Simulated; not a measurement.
**Run report: SiHF$_{3}$, geometry relaxation**

- system: SiHF$_{3}$
- method: RKS PBE0-D4/def2-TZVP

Figures and captions count atoms from 1; the log counts them from 0 in places.

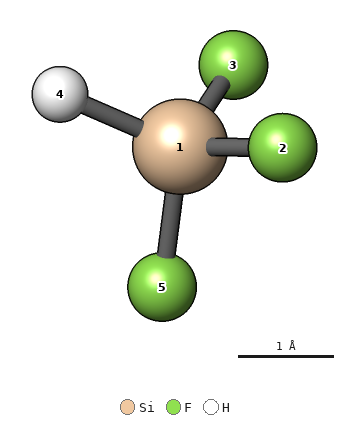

Figure 1. The structure as given in the input (ball-and-stick view, seen at a tilt; atoms are numbered from 1 in the order of the input).

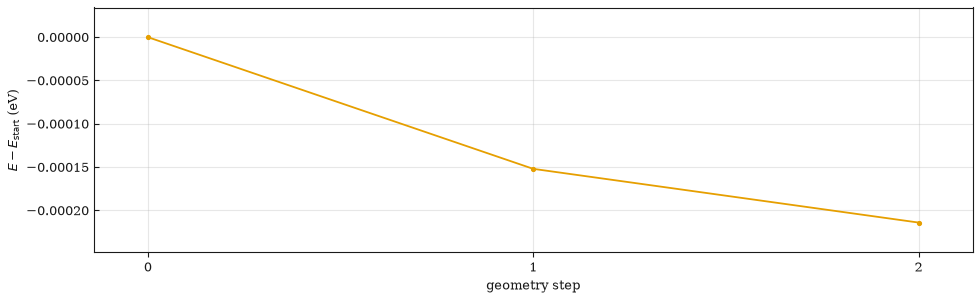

Figure 2. Progress of the relaxation, step by step (the first geometry is step 0 here and step 1 in the log). After 2 geometry steps the energy has fallen by next to nothing (0.0 eV). The largest force component goes from 0.1 to 0.0022 eV/Å. The atoms keep their places after the best rigid fit (all moves are under 0.005 Å).

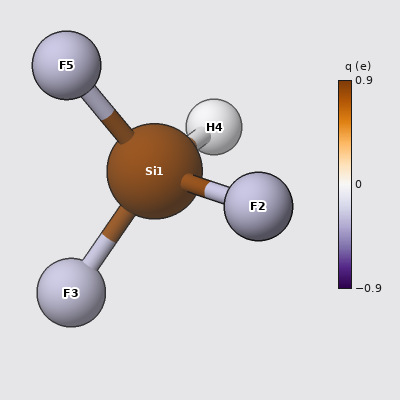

Figure 3. Mulliken charges, as the colour of each atom (ball-and-stick view, seen at a tilt; atoms are numbered from 1 in the order of the input; Mulliken charges depend strongly on the basis). By element: Si +0.86, F −0.28 and H −0.02 e.

The input that produced these results follows, with the program's output.

The input
```yaml
crystal:
  periodic: [false, false, false]
  atoms:
    - {symbol: Si, position_ang: [-0.355166, -1.940563, 0.433462]}
    - {symbol: F, position_ang: [-0.715409, -2.197719, -1.075686]}
    - {symbol: F, position_ang: [-0.241413, -3.333917, 1.155207]}
    - {symbol: H, position_ang: [-1.369302, -1.110612, 1.078744]}
    - {symbol: F, position_ang: [1.056669, -1.245357, 0.491452]}
basis:
  gaussian: {orbitals: def2-TZVP}
hamiltonian: {xc: pbe0, dispersion: d4}
relax: {f_tol: 0.005, max_steps: 200}
```

Launch command:
```bash
dft run in.yaml --threads 8 --pin off --events-out ev --progress --plain --max-ram 19148MiB
```

Log
```
Functional definition: PBE0
  name "PBE0"
  cite "Adamo & Barone, J. Chem. Phys. 110, 6158 (1999) doi:10.1063/1.478522"
  cite "Perdew, Burke & Ernzerhof, Phys. Rev. Lett. 77, 3865 (1996) doi:10.1103/PhysRevLett.77.3865"
  parent pbe
  parameter a = 0.25
  parameter kappa = 0.804
  parameter beta = 0.06672455060314922
  exchange = (1 - a)*pbe_x(kappa = kappa, mu = beta*pi^2/3) + a*exact_x
  correlation = pbe_c(beta = beta)
780 factors; their error is unknown
mean field evaluation 1: about -16039.6508 eV, gradient 5.0e1 eV
mean field evaluation 2: about -16035.8554 eV, gradient 7.4e1 eV
mean field evaluation 4: about -16042.8652 eV, gradient 4.2e-1 eV
mean field evaluation 8: about -16042.9323 eV, gradient 1.7e-2 eV
mean field -16042.93232080 eV, -589.5668884994 hartree, gradient 4.3e-5 eV, S^2 0.000000; 0 other end points of the search recorded, 0 dependent functions left out
the calculation of the forces begins
reference -16042.93234154 eV, -589.5668892616 hartree; 21, 21 occupied and 115, 115 virtual orbitals, 780 factors
relax step   1: F+E_penalty+E_count = -16042.99120215 eV  Δ(F+E_penalty+E_count) = +0.000e0 eV  max|allowed force component| = 1.021e-1 eV/Å  Δτ_max = 0.0000 Å  (22 SCF iters, accepted)
these checks for a lower state are left out or cut short: starts, cluster_reference, orbital_swaps, neighbouring_geometries, increment
780 factors; their error is unknown
mean field evaluation 16: about -16042.9325 eV, gradient 5.3e-5 eV
mean field -16042.93247293 eV, -589.5668940901 hartree, gradient 8.0e-6 eV, S^2 0.000000; 0 other end points of the search recorded, 0 dependent functions left out
the calculation of the forces begins
reference -16042.93249367 eV, -589.5668948523 hartree; 21, 21 occupied and 115, 115 virtual orbitals, 780 factors
relax step   2: F+E_penalty+E_count = -16042.99135404 eV  Δ(F+E_penalty+E_count) = -1.519e-4 eV  max|allowed force component| = 6.006e-2 eV/Å  Δτ_max = 0.0018 Å  (21 SCF iters, accepted)
these checks for a lower state are left out or cut short: starts, cluster_reference, orbital_swaps, neighbouring_geometries, increment
780 factors; their error is unknown
mean field -16042.93253496 eV, -589.5668963694 hartree, gradient 9.2e-6 eV, S^2 0.000000; 0 other end points of the search recorded, 0 dependent functions left out
the calculation of the forces begins
reference -16042.93255569 eV, -589.5668971315 hartree; 21, 21 occupied and 115, 115 virtual orbitals, 780 factors
relax step   3: F+E_penalty+E_count = -16042.99141642 eV  Δ(F+E_penalty+E_count) = -6.238e-5 eV  max|allowed force component| = 2.160e-3 eV/Å  Δτ_max = 0.0015 Å  (22 SCF iters, accepted)
780 factors; their error is unknown
mean field evaluation 32: about -16042.8659 eV, gradient 7.1e-2 eV
mean field -16042.93253496 eV, -589.5668963694 hartree, gradient 9.3e-6 eV, S^2 0.000000; 1 other end points of the search recorded, 0 dependent functions left out
the calculation of the forces begins
reference -16042.93255569 eV, -589.5668971315 hartree; 21, 21 occupied and 115, 115 virtual orbitals, 780 factors
Total energy: -16042.99143716 eV, -589.5690609854 hartree
Atom 0 at    -0.353230    -1.942400     0.434518 Å, force     0.001918    -0.001737    -0.000598 eV/Å
Atom 1 at    -0.716662    -2.196239    -1.074637 Å, force     0.000299    -0.000167    -0.000086 eV/Å
Atom 2 at    -0.241577    -3.335838     1.155606 Å, force     0.000047     0.000084    -0.000407 eV/Å
Atom 3 at    -1.368109    -1.109754     1.076168 Å, force    -0.002160     0.001917     0.001375 eV/Å
Atom 4 at     1.054957    -1.243938     0.491524 Å, force    -0.000104    -0.000097    -0.000284 eV/Å
Dipole moment:    -0.190206     0.156071     0.120219 e Å
```

Trajectory as extended XYZ (Å, eV, eV/Å), 3 frames, from step=1 to step=3
```
5
Properties=species:S:1:pos:R:3:forces:R:3 step=1 energy=-16042.99120
Si   -0.3552   -1.9406    0.4335    0.1021  -0.0257   0.0194
F    -0.7154   -2.1977   -1.0757   -0.0123   0.0150  -0.0009
F    -0.2414   -3.3339    1.1552   -0.0118   0.0052  -0.0022
H    -1.3693   -1.1106    1.0787   -0.0078   0.0159  -0.0098
F     1.0567   -1.2454    0.4915   -0.0702  -0.0104  -0.0064
5
Properties=species:S:1:pos:R:3:forces:R:3 step=2 energy=-16042.99135
Si   -0.3544   -1.9416    0.4340    0.0601  -0.0110   0.0147
F    -0.7162   -2.1969   -1.0751   -0.0066   0.0063  -0.0031
F    -0.2411   -3.3351    1.1554   -0.0086   0.0067  -0.0031
H    -1.3689   -1.1098    1.0772   -0.0029   0.0057  -0.0044
F     1.0559   -1.2448    0.4917   -0.0420  -0.0077  -0.0041
5
Properties=species:S:1:pos:R:3:forces:R:3 step=3 energy=-16042.99142
Si   -0.3532   -1.9424    0.4345    0.0019  -0.0017  -0.0006
F    -0.7167   -2.1962   -1.0746    0.0003  -0.0002  -0.0001
F    -0.2416   -3.3358    1.1556    0.0000   0.0001  -0.0004
H    -1.3681   -1.1098    1.0762   -0.0022   0.0019   0.0014
F     1.0550   -1.2439    0.4915   -0.0001  -0.0001  -0.0003
```

Summary

```csv
quantity,value
outcome,converged
total energy,−16042.9914 eV
mean-field energy,−16042.9326 eV
dispersion energy,−0.0589 eV
SCF solution under orbital rotations,stable
largest force (length of the vector) at the end,0.003 eV/Å
dipole moment,1.32 D
hardware,"8 threads of Arm Neoverse V2, 23 GiB of memory available, shared host"
wall time,1.8 s (CPU time 11 s)
peak memory,0.54 GiB
```
